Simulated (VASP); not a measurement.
**MnAs: structure and properties in VASP**

How well does PBE + D3(BJ) + U reproduce what experiment finds for MnAs? The cell is relaxed first, and properties follow on it. The steps: magnetic order: ferromagnetic, magnetic order: antiferromagnetic within the cell, magnetic order: antiferromagnetic, q = (0, 0, 1/2), magnetic order: antiferromagnetic, q = (1/2, 1/2, 1/2), magnetic order: antiferromagnetic, q = (1/2, 1/2, 0), the orders side by side, full relaxation (PBE + D3(BJ) + U), second relaxation, single point with fields (PBE + D3(BJ) + U), bands along the symmetry lines (PBE + D3(BJ) + U), total and projected DOS (PBE + D3(BJ) + U), independent-particle dielectric function (PBE + D3(BJ) + U) and electric field gradients (PBE + D3(BJ) + U). The start is a cell from a database of measured crystal structures.

Program: VASP 6.6.1. Level of theory: PBE with D3(BJ), DFT+U (Mn d 3 eV), spin-polarised from a ferromagnetic start; plane waves and PAW (Mn_pv, As), in the first sound run; inputs show where later runs differ. Results are calculated unless marked as measured.

**Measured values to reproduce.**

“Local Symmetry Deviation from the Average Structure of MnAs Revealed by Pair Distribution Function” (2024, pmc:11337163) reports for MnAs, hexagonal NiAs-type (alpha), by synchrotron powder XRD, Rietveld (phase-pure powder from solid-state synthesis, 298 K): lattice constant a (a of hexagonal cell) 3.72132 ± 3e-05 Å [room-temperature average structure; PDF shows local orthorhombic distortion]; lattice constant c (c of hexagonal cell) 5.70548 ± 2e-05 Å [room-temperature average structure; PDF shows local orthorhombic distortion].

“Tunable Second-Order Structural Transition in As-Deficient MnAs” (2024, arxiv:2408.07781) quotes from earlier work for MnAs, hexagonal NiAs-type (stoichiometric single crystal from earlier work, 0 K): moment of Mn (saturation moment per Mn at 0 K, earlier single crystal) 3.4 ± 0.03 μB [literature value quoted from ref. [15]; 0 K value is necessarily extrapolated].

The database entry behind the starting cell differs from later determinations by our own check (0.1 to 0.3 % short, probably kX units), so it need not match the best structure at ambient conditions.

## Step 1: The starting structure

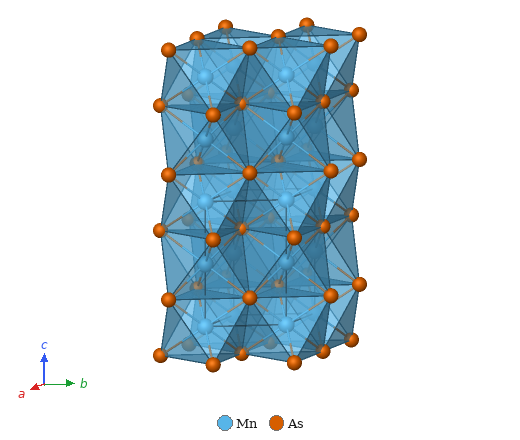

Start, viewed slightly off an axis; manganese blue, arsenic orange. 1×1×2 cells are drawn. Some periodic images of atoms are drawn too.

## Step 2: Magnetic order: ferromagnetic

The properties of a magnet depend on its order, so a few collinear patterns are compared first on the cell as listed, beginning with all moments parallel. PBE, the usual starting point, adds the gradient of the density. A dispersion term adds the long-range attraction that semilocal functionals lack. D3 with Becke-Johnson damping keeps a finite attraction at short range. A Hubbard U penalises fractional filling of the localised shell, which semilocal functionals favour.

Input file INCAR:

```
SYSTEM = MnAs
PREC = Accurate
ENCUT = 400
EDIFF = 1E-06
NELM = 100
ISMEAR = 0
SIGMA = 0.05
LREAL = .FALSE.
ALGO = Normal
GGA = PE
IVDW = 12
NBANDS = 31
ISPIN = 2
MAGMOM = 4 4 0 0
LDAU = .TRUE.
LDAUTYPE = 2
LDAUL = 2 -1
LDAUU = 3 0
LDAUJ = 0 0
LDAUPRINT = 1
LASPH = .TRUE.
LMAXMIX = 4
LORBIT = 11
LWAVE = .FALSE.
LCHARG = .FALSE.
KPAR = 8
ISIF = 2
```

Input file POSCAR:

```
MnAs
1.0
    3.7100000000      0.0000000000      0.0000000000
   -1.8550000000      3.2129542480      0.0000000000
    0.0000000000      0.0000000000      5.6910000000
Mn As
2 2
Direct
    0.0000000000      0.0000000000      0.0000000000
    0.0000000000      0.0000000000      0.5000000000
    0.3333333333      0.6666666667      0.2500000000
    0.6666666667      0.3333333333      0.7500000000
```

Input file KPOINTS:

```
Automatic mesh
0
Gamma
7 7 4
0 0 0
```

PAW data sets: Mn_pv and As (PBE family, release 64).

On the command line:

```console
> mpirun -np 8 vasp_std
```

Output:

```text
[banner, memory and clock lines left out]
running    8 mpi-ranks, on    1 nodes
 distrk:  each k-point on    1 cores,    8 groups
 distr:  one band on    1 cores,    1 groups

 POSCAR found type information on POSCAR MnAs
 POSCAR found :  2 types and       4 ions
|                                                                             |
|           W    W    AA    RRRRR   N    N  II  N    N   GGGG   !!!           |
|           W    W   A  A   R    R  NN   N  II  NN   N  G    G  !!!           |
|           W    W  A    A  R    R  N N  N  II  N N  N  G       !!!           |
|           W WW W  AAAAAA  RRRRR   N  N N  II  N  N N  G  GGG   !            |
|           WW  WW  A    A  R   R   N   NN  II  N   NN  G    G                |
|           W    W  A    A  R    R  N    N  II  N    N   GGGG   !!!           |
|                                                                             |
|     For optimal performance we recommend to set                             |
|       NCORE = 2 up to number-of-cores-per-socket                            |
|     NCORE specifies how many cores store one orbital (NPAR=cpu/NCORE).      |
|     This setting can greatly improve the performance of VASP for DFT.       |
|     The default, NCORE=1 might be grossly inefficient on modern             |
|     multi-core architectures or massively parallel machines. Do your        |
|     Unfortunately you need to use the default for GW and RPA                |
|     calculations (for HF NCORE is supported but not extensively tested      |
|     yet).                                                                   |
|                                                                             |

 LDA part: xc-table for (Slater+PW92), standard interpolation
 POSCAR, INCAR and KPOINTS ok, starting setup
 FFT: planning ... GRIDC
 FFT: planning ... GRID_SOFT
 FFT: planning ... GRID
 WAVECAR not read
 entering main loop
       N       E                     dE             d eps       ncg     rms          rms(c)
DAV:   1     0.310431377396E+03    0.31043E+03   -0.16970E+04  3232   0.105E+03
DAV:   2    -0.847444421388E+01   -0.31891E+03   -0.30240E+03  3053   0.326E+02
DAV:   3    -0.253144739068E+02   -0.16840E+02   -0.16579E+02  3545   0.841E+01
DAV:   4    -0.255569602109E+02   -0.24249E+00   -0.24232E+00  3165   0.101E+01
DAV:   5    -0.255602002684E+02   -0.32401E-02   -0.32400E-02  3516   0.124E+00    0.162E+01
DAV:   6    -0.254231620043E+02    0.13704E+00   -0.17836E+01  3270   0.470E+01    0.186E+01
DAV:   7    -0.246062548619E+02    0.81691E+00   -0.42313E+00  3221   0.234E+01    0.735E+00
DAV:   8    -0.246790239129E+02   -0.72769E-01   -0.27076E-01  3375   0.377E+00    0.433E+00
DAV:   9    -0.246488047540E+02    0.30219E-01   -0.68088E-02  3416   0.234E+00    0.166E+00
DAV:  10    -0.246734644503E+02   -0.24660E-01   -0.22348E-02  3257   0.139E+00    0.674E-01
DAV:  11    -0.246775600256E+02   -0.40956E-02   -0.45256E-03  3478   0.530E-01    0.159E-01
DAV:  12    -0.246777936069E+02   -0.23358E-03   -0.83497E-04  3130   0.199E-01    0.740E-02
DAV:  13    -0.246778383198E+02   -0.44713E-04   -0.76877E-05  3624   0.595E-02    0.447E-02
DAV:  14    -0.246778459846E+02   -0.76648E-05   -0.14851E-05  3214   0.317E-02    0.274E-02
DAV:  15    -0.246778496083E+02   -0.36237E-05   -0.47127E-06  3021   0.183E-02    0.556E-03
DAV:  16    -0.246778493060E+02    0.30228E-06   -0.14110E-06  2107   0.785E-03
   1 F= -.26162159E+02 E0= -.26161442E+02  d E =-.143357E-02  mag=     7.7023
```

The job ended after 16 s (8 MPI ranks of AMD EPYC 7R43, shared host; peak memory 1.5 GiB).

The logs omit lines about the potential files and the build; timing stands in the text.

Parts of OUTCAR (step 2):

```text
ion  position               nearest neighbor table
   1  0.000  0.000  0.000-   3 2.57   4 2.57   3 2.57   4 2.57   4 2.57   3 2.57   2 2.85   2 2.85

  LATTYP: Found a hexagonal cell.
 ALAT       =     3.7100000000
 C/A-ratio  =     1.5339622642

 Subroutine GETGRP returns: Found 24 space group operations
 (whereof 12 operations were pure point group operations)

The static configuration has the point symmetry D_3d.
 The point group associated with its full space group is D_6h.

 Found     24 irreducible k-points:

   k-points           NKPTS =     24   k-points in BZ     NKDIM =     24   number of bands    NBANDS=     31

   dimension x,y,z NGX =    24 NGY =   24 NGZ =   40
   dimension x,y,z NGXF=    48 NGYF=   48 NGZF=   80

   ENCUT  =  400.0 eV  29.40 Ry    5.42 a.u.   6.05  6.05  9.28*2*pi/ulx,y,z

   NELECT =      36.0000    total number of electrons

 k-points in reciprocal lattice and weights: Automatic mesh
   0.00000000  0.00000000  0.00000000       0.005
   0.14285714  0.00000000  0.00000000       0.031
   0.28571429  0.00000000  0.00000000       0.031
   0.42857143  0.00000000  0.00000000       0.031
   0.14285714  0.14285714  0.00000000       0.031
   0.28571429  0.14285714  0.00000000       0.061
   0.42857143  0.14285714  0.00000000       0.031
   0.28571429  0.28571429  0.00000000       0.031
   0.00000000  0.00000000  0.25000000       0.010
[...]
0.42857143  0.14285714  0.50000000       0.031
   0.28571429  0.28571429  0.50000000       0.031

atom =   1  type =  1  l = 2

 onsite density matrix

spin component  1

  0.8961 -0.0000  0.0000  0.0258 -0.0000
 -0.0000  0.8767 -0.0000  0.0000  0.0258
  0.0000 -0.0000  0.9123 -0.0000 -0.0000
  0.0258  0.0000 -0.0000  0.8767  0.0000
 -0.0000  0.0258 -0.0000  0.0000  0.8961

spin component  2

  0.0905 -0.0000 -0.0000 -0.0665  0.0000
 -0.0000  0.1328  0.0000 -0.0000 -0.0665
 -0.0000  0.0000  0.0957  0.0000 -0.0000
 -0.0665 -0.0000  0.0000  0.1328 -0.0000
  0.0000 -0.0665 -0.0000 -0.0000  0.0905

 occupancies and eigenvectors

  o =  0.0419  v =  0.0000  0.0000  0.0000  0.0000  0.0000  0.0000  0.5902  0.0000  0.0000  0.8072      0.0000  0.0000  0.0000  0.0000  0.0000  0.0000  0.0000  0.0000  0.0000  0.0000
  o =  0.0419  v =  0.0000  0.0000  0.0000  0.0000  0.0000  0.8072 -0.0000 -0.0000  0.5902 -0.0000      0.0000  0.0000  0.0000  0.0000  0.0000  0.0000  0.0000  0.0000  0.0000  0.0000
  o =  0.0957  v =  0.0000  0.0000  0.0000  0.0000  0.0000  0.0000 -0.0000  1.0000 -0.0000 -0.0000      0.0000  0.0000  0.0000  0.0000  0.0000  0.0000  0.0000  0.0000  0.0000  0.0000
  o =  0.1815  v =  0.0000  0.0000  0.0000  0.0000  0.0000 -0.0000  0.8072  0.0000  0.0000 -0.5902      0.0000  0.0000  0.0000  0.0000  0.0000  0.0000  0.0000  0.0000  0.0000  0.0000
  o =  0.1815  v =  0.0000  0.0000  0.0000  0.0000  0.0000 -0.5902 -0.0000  0.0000  0.8072  0.0000      0.0000  0.0000  0.0000  0.0000  0.0000  0.0000  0.0000  0.0000  0.0000  0.0000
  o =  0.8588  v =  0.0000  0.8221 -0.0000 -0.0000 -0.5694  0.0000  0.0000  0.0000  0.0000  0.0000      0.0000  0.0000  0.0000  0.0000  0.0000  0.0000  0.0000  0.0000  0.0000  0.0000
  o =  0.8588  v = -0.5694  0.0000 -0.0000  0.8221 -0.0000  0.0000  0.0000  0.0000  0.0000  0.0000      0.0000  0.0000  0.0000  0.0000  0.0000  0.0000  0.0000  0.0000  0.0000  0.0000
  o =  0.9123  v =  0.0000 -0.0000 -1.0000  0.0000 -0.0000  0.0000  0.0000  0.0000  0.0000  0.0000      0.0000  0.0000  0.0000  0.0000  0.0000  0.0000  0.0000  0.0000  0.0000  0.0000
  o =  0.9139  v =  0.0000 -0.5694  0.0000  0.0000 -0.8221  0.0000  0.0000  0.0000  0.0000  0.0000      0.0000  0.0000  0.0000  0.0000  0.0000  0.0000  0.0000  0.0000  0.0000  0.0000
  o =  0.9139  v =  0.8221  0.0000 -0.0000  0.5694  0.0000  0.0000  0.0000  0.0000  0.0000  0.0000      0.0000  0.0000  0.0000  0.0000  0.0000  0.0000  0.0000  0.0000  0.0000  0.0000

atom =   2  type =  1  l = 2

 onsite density matrix

spin component  1

  0.8961  0.0000  0.0000 -0.0258 -0.0000
  0.0000  0.8767  0.0000  0.0000 -0.0258
  0.0000  0.0000  0.9123 -0.0000 -0.0000
 -0.0258  0.0000 -0.0000  0.8767 -0.0000
 -0.0000 -0.0258 -0.0000 -0.0000  0.8961

spin component  2

  0.0905  0.0000  0.0000  0.0665  0.0000
  0.0000  0.1328 -0.0000 -0.0000  0.0665
  0.0000 -0.0000  0.0957  0.0000 -0.0000
  0.0665 -0.0000  0.0000  0.1328  0.0000
  0.0000  0.0665 -0.0000  0.0000  0.0905

 occupancies and eigenvectors

  o =  0.0419  v =  0.0000  0.0000  0.0000  0.0000  0.0000  0.0000 -0.5902  0.0000 -0.0000  0.8072      0.0000  0.0000  0.0000  0.0000  0.0000  0.0000  0.0000  0.0000  0.0000  0.0000
  o =  0.0419  v =  0.0000  0.0000  0.0000  0.0000  0.0000  0.8072  0.0000 -0.0000 -0.5902 -0.0000      0.0000  0.0000  0.0000  0.0000  0.0000  0.0000  0.0000  0.0000  0.0000  0.0000
  o =  0.0957  v =  0.0000  0.0000  0.0000  0.0000  0.0000  0.0000 -0.0000 -1.0000  0.0000  0.0000      0.0000  0.0000  0.0000  0.0000  0.0000  0.0000  0.0000  0.0000  0.0000  0.0000
  o =  0.1815  v =  0.0000  0.0000  0.0000  0.0000  0.0000  0.0000 -0.8072  0.0000  0.0000 -0.5902      0.0000  0.0000  0.0000  0.0000  0.0000  0.0000  0.0000  0.0000  0.0000  0.0000
  o =  0.1815  v =  0.0000  0.0000  0.0000  0.0000  0.0000 -0.5902 -0.0000 -0.0000 -0.8072 -0.0000      0.0000  0.0000  0.0000  0.0000  0.0000  0.0000  0.0000  0.0000  0.0000  0.0000
  o =  0.8588  v = -0.0000 -0.8221 -0.0000 -0.0000 -0.5694  0.0000  0.0000  0.0000  0.0000  0.0000      0.0000  0.0000  0.0000  0.0000  0.0000  0.0000  0.0000  0.0000  0.0000  0.0000
  o =  0.8588  v =  0.5694 -0.0000 -0.0000  0.8221 -0.0000  0.0000  0.0000  0.0000  0.0000  0.0000      0.0000  0.0000  0.0000  0.0000  0.0000  0.0000  0.0000  0.0000  0.0000  0.0000
  o =  0.9123  v = -0.0000 -0.0000  1.0000  0.0000  0.0000  0.0000  0.0000  0.0000  0.0000  0.0000      0.0000  0.0000  0.0000  0.0000  0.0000  0.0000  0.0000  0.0000  0.0000  0.0000
  o =  0.9139  v = -0.0000  0.5694  0.0000  0.0000 -0.8221  0.0000  0.0000  0.0000  0.0000  0.0000      0.0000  0.0000  0.0000  0.0000  0.0000  0.0000  0.0000  0.0000  0.0000  0.0000
  o =  0.9139  v =  0.8221  0.0000  0.0000 -0.5694 -0.0000  0.0000  0.0000  0.0000  0.0000  0.0000      0.0000  0.0000  0.0000  0.0000  0.0000  0.0000  0.0000  0.0000  0.0000  0.0000

 average (electrostatic) potential at core
       1 -68.2176       2 -68.2176       3 -47.5743       4 -47.5743

 E-fermi :   7.1269

 spin component 1
 k-point     1 :       0.0000    0.0000    0.0000
  band No.  band energies     occupation
    ...
     15       2.6790      1.00000
     16       2.6790      1.00000
     17       3.4085      1.00000
     18       3.4085      1.00000
     19       4.7465      1.00000
     20       7.5498      0.00000
     21       7.5498      0.00000
     22       8.5507      0.00000
     23       9.2862      0.00000
     24       9.2862      0.00000
    ...

 k-point     2 :       0.1429    0.0000    0.0000
  band No.  band energies     occupation
    ...
     17       3.3340      1.00000
     18       3.4021      1.00000
     19       4.7101      1.00000
     20       5.9956      1.00000
     21       6.9535      1.00000
     22       7.9732      0.00000
     23       8.6968      0.00000
     24       9.3859      0.00000
     25      11.8179      0.00000
     26      13.1149      0.00000
    ...

 k-point     3 :       0.2857    0.0000    0.0000
  band No.  band energies     occupation
    ...
     18       3.3885      1.00000
     19       4.2362      1.00000
     20       4.5606      1.00000
     21       5.8607      1.00000
     22       6.3712      1.00000
     23       8.4112      0.00000
     24       9.5245      0.00000
     25      11.4865      0.00000
     26      12.6188      0.00000
     27      12.6449      0.00000
    ...

 k-point     4 :       0.4286    0.0000    0.0000
  band No.  band energies     occupation
    ...
     18       3.3795      1.00000
     19       3.4876      1.00000
     20       4.0576      1.00000
     21       4.9986      1.00000
     22       5.2539      1.00000
     23       7.3816      0.00000
     24       9.6048      0.00000
     25      11.2522      0.00000
     26      11.6892      0.00000
     27      12.5174      0.00000
    ...

 k-point     5 :       0.1429    0.1429    0.0000
  band No.  band energies     occupation
    ...
     17       3.2505      1.00000
     18       3.3865      1.00000
     19       4.6402      1.00000
     20       4.6711      1.00000
     21       5.5064      1.00000
     22       8.0899      0.00000
     23       8.1607      0.00000
     24       8.6469      0.00000
     25      12.4691      0.00000
     26      13.1967      0.00000
    ...

 k-point     6 :       0.2857    0.1429    0.0000
  band No.  band energies     occupation
    ...
     18       3.3784      1.00000
     19       3.5919      1.00000
     20       4.4403      1.00000
     21       4.5001      1.00000
     22       6.5249      1.00000
     23       7.7849      0.00000
     24       8.1340      0.00000
     25      10.9856      0.00000
     26      12.5938      0.00000
     27      13.6492      0.00000
    ...

 Edisp (eV)   -1.48431

  Total       2.18814     2.18814     2.80297     0.00000     0.00000     0.00000
  in kB      51.67947    51.67947    66.20058     0.00000     0.00000     0.00000
  external pressure =       56.52 kB  Pullay stress =        0.00 kB

  energy-cutoff  :      400.00
  volume of cell :       67.84
      direct lattice vectors                 reciprocal lattice vectors
     3.710000000  0.000000000  0.000000000     0.269541779  0.155620019  0.000000000
    -1.855000000  3.212954248  0.000000000     0.000000000  0.311240037  0.000000000
     0.000000000  0.000000000  5.691000000     0.000000000  0.000000000  0.175716043

 POSITION                                       TOTAL-FORCE (eV/Angst)
 -----------------------------------------------------------------------------------
      0.00000      0.00000      0.00000         0.000000      0.000000      0.000000
      0.00000      0.00000      2.84550         0.000000      0.000000      0.000000
     -0.00000      2.14197      1.42275        -0.000000      0.000000      0.000000
      1.85500      1.07098      4.26825         0.000000     -0.000000     -0.000000
 -----------------------------------------------------------------------------------
    total drift:                               -0.000000      0.000000      0.000000

  FREE ENERGIE OF THE ION-ELECTRON SYSTEM (eV)
  ---------------------------------------------------
  free  energy   TOTEN  =       -26.1621586175 eV

  energy  without entropy=      -26.1607250428  energy(sigma->0) =      -26.16144183

 total charge
# of ion       s       p       d       tot
------------------------------------------
    1        0.291   6.264   4.977  11.532
    2        0.291   6.264   4.977  11.532
    3        1.239   1.563   0.041   2.843
    4        1.239   1.563   0.041   2.843
--------------------------------------------------
tot          3.059  15.653  10.038  28.751

 magnetization (x)
# of ion       s       p       d       tot
------------------------------------------
    1        0.041   0.035   3.908   3.984
    2        0.041   0.035   3.908   3.984
    3        0.018  -0.211   0.010  -0.184
    4        0.018  -0.211   0.010  -0.184
--------------------------------------------------
tot          0.118  -0.352   7.834   7.600

[... 6 further parts left out ...]
```

The k-mesh is coarse for a metal. A U on the itinerant d states of such a compound is hard to justify; it moves the bands at the Fermi level and favours large moments. At this level the cell is under a pressure of 5.7 GPa, so at these settings it is away from equilibrium.

This step gave:

```
SCF cycles                                        : 16
electrons                                         : 36
bands                                             : 31
irreducible k-points                              : 24
symmetry operations                               : 24
free energy (TOTEN)                               : -26.16 eV
energy at zero smearing                           : -26.16 eV
Fermi energy                                      : 7.127 eV
pressure                                          : 5.652 GPa
moment of the cell, from the last line of the log : 7.702 μB
metallic                                          : yes
```

Spin moment in the PAW sphere by atom:

| atom | spin moment in the PAW sphere (μB) |
| --- | --- |
| Mn1 | 3.98 |
| Mn2 | 3.98 |
| As3 | -0.18 |
| As4 | -0.18 |

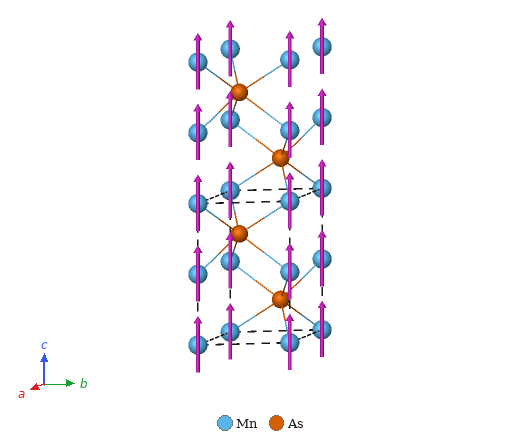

Spin moment in the PAW sphere as arrows, the longest 3.98 μB. Up and down stand for the sign. Arrows give size and sign along the axis of quantisation, drawn up and down the page. Bonds to atoms that aren't drawn are left out. 1×1×2 cells are drawn. Some periodic images of atoms are drawn too.

The run ends ferromagnetic with a largest moment of 3.98 μB, and the mesh shows no gap.

[end of part 1 of 12]

[Lines on the potential files, build, host, timing and source positions are cut from VASP's logs without a mark.]

[Logs are printed without paths, hosts, clocks, repeated set-up lines and the standing remarks that a program may print on its own settings, such as how far it seeks lower states.]

[Hosts, paths, dates, database ids (printed as entryN), source tags and the programs' standing remarks are cut or masked in the printed files.]

[A measured line is paired with the nearest computed mode of its activity, which favours agreement.]

[In band tables of VASP the shares of atoms and orbitals are scaled to a sum of 1 inside the atoms' spheres.]
